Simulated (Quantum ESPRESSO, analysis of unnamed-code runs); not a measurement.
# Vibrations at O_N in Si3N4 (P6_3/m) from displaced atoms (Quantum ESPRESSO)

Aim: the highest vibrational modes at O_N in Si3N4 (P6_3/m), charge −1, from forces under small displacements. Model: a cell of 126 host atoms with 1 N taken out and 1 O put in.

Method: Quantum ESPRESSO plane-wave DFT, PBEsol, GBRV 1.5 PBEsol potentials; relaxation and finite-displacement force constants of a defect supercell, in Quantum ESPRESSO 7.5.

### 1. Set-up

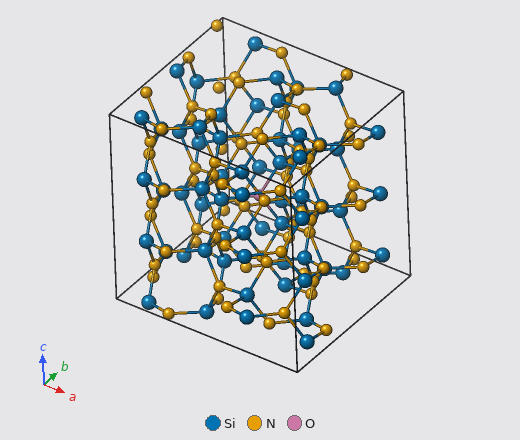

Start, viewed slightly off an axis; silicon blue, nitrogen orange, oxygen pink. Bonds to atoms that aren't drawn are left out. Some periodic images of atoms are drawn too.

The cell holds 126 atoms: 54 Si, 71 N and 1 O. Its edges and angles: a = 13.212 Å, b = 13.212 Å, c = 8.735 Å, α = 90.0°, β = 90.0°, γ = 120.0°. It derives from Si3N4. Nearest the centre at fractional (0.576, 0.453, 0.583): O83 at 0.03 Å, Si59 at 1.71 Å, Si101 at 1.74 Å, Si56 at 1.77 Å, N62 at 2.79 Å, N123 at 2.80 Å, N74 at 2.82 Å, N116 at 2.82 Å. The cell carries charge −1.

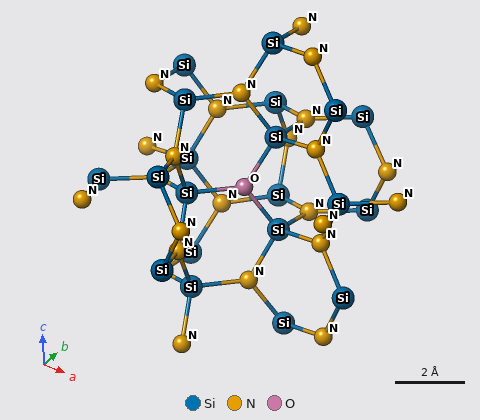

The atoms within 5 Å of the centre.

The host's cell was relaxed beforehand at this level; the supercell's shortest repeat is 8.7 Å, and it is sampled at the zone centre.

### 2. Relaxation

Harmonic modes want a structure without forces; the start is slightly displaced and has no symmetry.

pw.in reads:

```
&CONTROL
  calculation = 'relax'
  prefix = 'pwscf'
  outdir = './tmp'
  pseudo_dir = './pseudo'
  tprnfor = .true.
  disk_io = 'low'
  nstep = 90
  forc_conv_thr = 0.00047
  etot_conv_thr = 0.0001
/
&SYSTEM
  ibrav = 0
  A = 13.21198158
  nat = 126
  ntyp = 3
  ecutwfc = 45
  ecutrho = 360
  nbnd = 297
  occupations = 'smearing'
  smearing = 'fd'
  degauss = 0.00073499
  tot_charge = -1
  nosym = .true.
/
&ELECTRONS
  conv_thr = 1d-07
  electron_maxstep = 100
  mixing_beta = 0.5
/
&IONS
  ion_dynamics = 'bfgs'
/
ATOMIC_SPECIES
Si    28.0850 si_pbesol_v1.uspp.F.UPF
N     14.0070 n_pbesol_v1.2.uspp.F.UPF
O     15.9990 o_pbesol_v1.2.uspp.F.UPF
CELL_PARAMETERS alat
   0.8660254014    0.5000000036    0.0000000000
  -0.8660254014    0.5000000036    0.0000000000
   0.0000000000    0.0000000000    0.6611296058
ATOMIC_POSITIONS alat
Si    -0.6816012769    0.4133735519    0.1649711637
Si    -0.1052635242    0.4125181735    0.1641565523
[... 9 atom lines left out ...]
Si     0.2708599118    0.7044020595    0.1643655806
[... 1 atom line left out ...]
Si     0.1210225092    0.3838934617    0.1653548150
[... 5 atom lines left out ...]
N      0.0007575453    0.3349665397    0.1645152998
[... 20 atom lines left out ...]
N      0.1067647992    0.5141196107    0.1651477398
[... 2 atom lines left out ...]
Si    -0.1033932555    0.4120744555    0.3865433511
[... 2 atom lines left out ...]
Si    -0.1213308303    0.6151248362    0.2767179310
[... 2 atom lines left out ...]
Si     0.3053971153    0.2978990637    0.2754857969
Si     0.0161085431    0.7964315279    0.2748346202
[... 2 atom lines left out ...]
Si     0.2710161382    0.7020008387    0.3860419145
[... 1 atom line left out ...]
Si     0.1204317379    0.3817687044    0.3864933234
[... 2 atom lines left out ...]
Si     0.1029941606    0.5855849491    0.2769869426
[... 2 atom lines left out ...]
N     -0.0003427232    0.3331613984    0.3856841656
[... 3 atom lines left out ...]
N      0.0008872011    0.6676103410    0.2765167462
[... 1 atom line left out ...]
N      0.3678502867    0.3355386892    0.3866507854
N      0.0803301105    0.8366632554    0.3843587795
[... 1 atom line left out ...]
N     -0.1066774908    0.4861627528    0.2736044115
[... 2 atom lines left out ...]
N      0.1831418964    0.3495793242    0.2743674560
[... 2 atom lines left out ...]
N     -0.1859944633    0.6492248403    0.3858807898
N      0.3916011141    0.6506357280    0.3860446729
[... 2 atom lines left out ...]
N      0.2099558505    0.6658658718    0.2753770286
[... 1 atom line left out ...]
O      0.1066390280    0.5122924200    0.3848732039
[... 2 atom lines left out ...]
Si    -0.1053204135    0.4143179989    0.6062144307
[... 2 atom lines left out ...]
Si    -0.1223333310    0.6168122377    0.4950703560
[... 2 atom lines left out ...]
Si     0.3072301042    0.2962760989    0.4967233649
Si     0.0173268458    0.7938351639    0.4961314895
[... 2 atom lines left out ...]
Si     0.2721578976    0.7031912794    0.6077713623
[... 1 atom line left out ...]
Si     0.1229307859    0.3848628866    0.6070764000
[... 2 atom lines left out ...]
Si     0.1059688359    0.5875965217    0.4957808326
[... 2 atom lines left out ...]
N     -0.0012591480    0.3332574272    0.6070273649
[... 3 atom lines left out ...]
N      0.0006551432    0.6683974141    0.4954911681
[... 4 atom lines left out ...]
N     -0.1052105579    0.4841813916    0.4970749054
[... 2 atom lines left out ...]
N      0.1833238487    0.3498158844    0.4975265257
[... 6 atom lines left out ...]
N      0.2082681953    0.6634223723    0.4968175046
[... 1 atom line left out ...]
N      0.1062418023    0.5140200306    0.6067584984
N      0.6865769503    0.5150369131    0.6051506943
K_POINTS gamma
```

Launch:

```console
$ OMP_NUM_THREADS=1 mpirun -n 4 pw.x -in pw.in > pw.out
```

Output:

```text
[shortened: banners, details of potentials and solvers, and blank lines are left out]
     gamma-point specific algorithms are used
     one sub-group per band group will be used
     scalapack distributed-memory algorithm (size of sub-group:  2*  2 procs)
     bravais-lattice index     =            0
     lattice parameter (alat)  =      24.9670  a.u.
     unit-cell volume          =    8910.8210 (a.u.)^3
     number of atoms/cell      =          126
     number of atomic types    =            3
     number of electrons       =       578.00
     number of Kohn-Sham states=          297
     kinetic-energy cutoff     =      45.0000  Ry
     charge density cutoff     =     360.0000  Ry
     scf convergence threshold =      1.0E-07
     mixing beta               =       0.5000
     number of iterations used =            8  plain     mixing
     energy convergence thresh.=      1.0E-04
     force convergence thresh. =      4.7E-04
     Exchange-correlation= SLA  PW   PSX  PSC
                           (   1   4  10   8   0   0   0)
     nstep                     =           90
     crystal axes: (cart. coord. in units of alat)
               a(1) = (   0.866025   0.500000   0.000000 )
               a(2) = (  -0.866025   0.500000   0.000000 )
               a(3) = (   0.000000   0.000000   0.661130 )
     PseudoPot. # 1 for Si read from file:
     si_pbesol_v1.uspp.F.UPF
     Pseudo is Ultrasoft + core correction, Zval =  4.0
[...]
PseudoPot. # 2 for N  read from file:
     n_pbesol_v1.2.uspp.F.UPF
     Pseudo is Ultrasoft + core correction, Zval =  5.0
     PseudoPot. # 3 for O  read from file:
     o_pbesol_v1.2.uspp.F.UPF
     Pseudo is Ultrasoft + core correction, Zval =  6.0
[...]
atomic species   valence    mass     pseudopotential
     Si                4.00    28.08500     Si( 1.00)
     N                 5.00    14.00700     N ( 1.00)
     O                 6.00    15.99900     O ( 1.00)
     No symmetry found
     site n.     atom                  positions (alat units)
         1        Si     tau(   1) = (  -0.6816013   0.4133736   0.1649712  )
         2        Si     tau(   2) = (  -0.1052635   0.4125182   0.1641566  )
         3        Si     tau(   3) = (   0.4731661   0.4145560   0.1647236  )
         4        Si     tau(   4) = (   0.1668214   0.1167881   0.0554993  )
[...]
number of k points=     1  Fermi-Dirac smearing, width (Ry)=  0.0007
                       cart. coord. in units 2pi/alat
        k(    1) = (   0.0000000   0.0000000   0.0000000), wk =   2.0000000
     Dense  grid:   513950 G-vectors     FFT dimensions: ( 160, 160, 100)
     Smooth grid:   181680 G-vectors     FFT dimensions: ( 108, 108,  72)
     starting charge     576.9644, renormalised to     578.0000
     Self-consistent Calculation
     iteration #  1     ecut=    45.00 Ry     beta= 0.50
     total energy              =   -1975.08250395 Ry
     estimated scf accuracy    <      34.75445812 Ry
     iteration #  2     ecut=    45.00 Ry     beta= 0.50
     total energy              =   -1984.60338285 Ry
     estimated scf accuracy    <       2.64647587 Ry
     iteration #  3     ecut=    45.00 Ry     beta= 0.50
     total energy              =   -1984.69400409 Ry
     estimated scf accuracy    <       1.22426324 Ry
[...]
[... 416 further cycles ...]
[...]
estimated scf accuracy    <       0.00000052 Ry
     iteration #  4     ecut=    45.00 Ry     beta= 0.50
     total energy              =   -1985.08945376 Ry
     estimated scf accuracy    <       0.00000005 Ry
     iteration #  5     ecut=    45.00 Ry     beta= 0.50
     total energy              =   -1985.08945377 Ry
     estimated scf accuracy    <          8.8E-09 Ry
     iteration #  6     ecut=    45.00 Ry     beta= 0.50
     End of self-consistent calculation
          k = 0.0000 0.0000 0.0000 ( 22728 PWs)   bands (ev):
   -11.7942 -10.0434  -9.4759  -9.4619  -9.3718  -9.3413  -9.2630  -9.0578
    -8.8068  -8.7854  -8.5880  -8.5214  -8.3327  -8.3268  -8.3139  -8.3053
    -8.2455  -8.2197  -8.1889  -8.1349  -8.0487  -8.0454  -7.9630  -7.9355
    -7.8707  -7.8496  -7.8383  -7.8033  -7.7885  -7.6508  -7.6323  -7.5160
[...]
12.7491
     the Fermi energy is    11.3026 ev
!    total energy              =   -1985.08945377 Ry
     estimated scf accuracy    <          5.0E-10 Ry
     smearing contrib. (-TS)   =       0.00000000 Ry
     internal energy E=F+TS    =   -1985.08945377 Ry
     The total energy is F=E-TS. E is the sum of the following terms:
     one-electron contribution =    -235.73763616 Ry
     hartree contribution      =     478.28537161 Ry
     xc contribution           =    -634.35218376 Ry
     ewald contribution        =   -1593.28500546 Ry
     convergence has been achieved in   6 iterations
     Forces acting on atoms (cartesian axes, Ry/au):
     atom    1 type  1   force =     0.00023181   -0.00013383   -0.00004694
     atom    2 type  1   force =     0.00003288    0.00019314   -0.00007383
     atom    3 type  1   force =     0.00018995   -0.00011145    0.00023060
     atom    4 type  1   force =     0.00002043   -0.00017748    0.00029300
[...]
Total force =     0.003019     Total SCF correction =     0.000049
     Energy error            =      2.0E-05 Ry
     Gradient error          =      5.4E-04 Ry/Bohr
     number of scf cycles    =  54
     number of bfgs steps    =  53
     energy             old  =   -1985.0894337309 Ry
     energy             new  =   -1985.0894537719 Ry
     CASE: energy            _new < energy            _old
     new trust radius        =       0.0039817848 bohr
     new conv_thr            =       0.0000000010 Ry
ATOMIC_POSITIONS (alat)
Si              -0.6809527142        0.4138819975        0.1641143018
Si              -0.1043826071        0.4137836461        0.1653863973
Si               0.4711308852        0.4124056970        0.1672413811
Si               0.1673037724        0.1154384601        0.0552141560
[...]
Self-consistent Calculation
     iteration #  1     ecut=    45.00 Ry     beta= 0.50
     total energy              =   -1985.08946579 Ry
     estimated scf accuracy    <       0.00001353 Ry
     iteration #  2     ecut=    45.00 Ry     beta= 0.50
     total energy              =   -1985.08946702 Ry
     estimated scf accuracy    <       0.00000169 Ry
     iteration #  3     ecut=    45.00 Ry     beta= 0.50
     total energy              =   -1985.08946731 Ry
     estimated scf accuracy    <       0.00000046 Ry
     iteration #  4     ecut=    45.00 Ry     beta= 0.50
     total energy              =   -1985.08946739 Ry
     estimated scf accuracy    <       0.00000003 Ry
     iteration #  5     ecut=    45.00 Ry     beta= 0.50
     total energy              =   -1985.08946740 Ry
     estimated scf accuracy    <          7.4E-09 Ry
     iteration #  6     ecut=    45.00 Ry     beta= 0.50
     End of self-consistent calculation
          k = 0.0000 0.0000 0.0000 ( 22728 PWs)   bands (ev):
   -11.7893 -10.0434  -9.4759  -9.4620  -9.3719  -9.3414  -9.2629  -9.0577
    -8.8068  -8.7854  -8.5881  -8.5214  -8.3326  -8.3269  -8.3140  -8.3055
    -8.2454  -8.2197  -8.1889  -8.1352  -8.0485  -8.0453  -7.9630  -7.9356
    -7.8709  -7.8495  -7.8382  -7.8035  -7.7886  -7.6508  -7.6323  -7.5162
[...]
12.7493
     the Fermi energy is    11.3031 ev
!    total energy              =   -1985.08946740 Ry
     estimated scf accuracy    <          4.6E-10 Ry
     smearing contrib. (-TS)   =       0.00000000 Ry
     internal energy E=F+TS    =   -1985.08946740 Ry
     The total energy is F=E-TS. E is the sum of the following terms:
     one-electron contribution =    -235.74552965 Ry
     hartree contribution      =     478.29006747 Ry
     xc contribution           =    -634.35198928 Ry
     ewald contribution        =   -1593.28201595 Ry
     convergence has been achieved in   6 iterations
     Forces acting on atoms (cartesian axes, Ry/au):
     atom    1 type  1   force =     0.00011510    0.00005689   -0.00004732
     atom    2 type  1   force =     0.00007005    0.00010416    0.00005500
     atom    3 type  1   force =     0.00015466   -0.00012115    0.00005291
     atom    4 type  1   force =     0.00008778   -0.00002119    0.00025731
[...]
Total force =     0.002511     Total SCF correction =     0.000051
     Energy error            =      1.4E-05 Ry
     Gradient error          =      4.0E-04 Ry/Bohr
     bfgs converged in  55 scf cycles and  54 bfgs steps
     (criteria: energy <  1.0E-04 Ry, force <  4.7E-04 Ry/Bohr)
     End of BFGS Geometry Optimization
     Final energy             =   -1985.0894673999 Ry
Begin final coordinates
ATOMIC_POSITIONS (alat)
Si              -0.6809527142        0.4138819975        0.1641143018
Si              -0.1043826071        0.4137836461        0.1653863973
Si               0.4711308852        0.4124056970        0.1672413811
Si               0.1673037724        0.1154384601        0.0552141560
[...]
End final coordinates
   JOB DONE.
```

The job ended after 1.7 h (4 MPI ranks of Arm Neoverse V1, shared host; peak memory 3.8 GiB; 7 h of CPU time).

[end of part 1 of 2]

[Logs are printed without paths, hosts, clocks, repeated set-up lines and the standing remarks that a program may print on its own settings, such as how far it seeks lower states.]

[Hosts, paths, dates, database ids (printed as entryN), source tags and the programs' standing remarks are cut or masked in the printed files.]
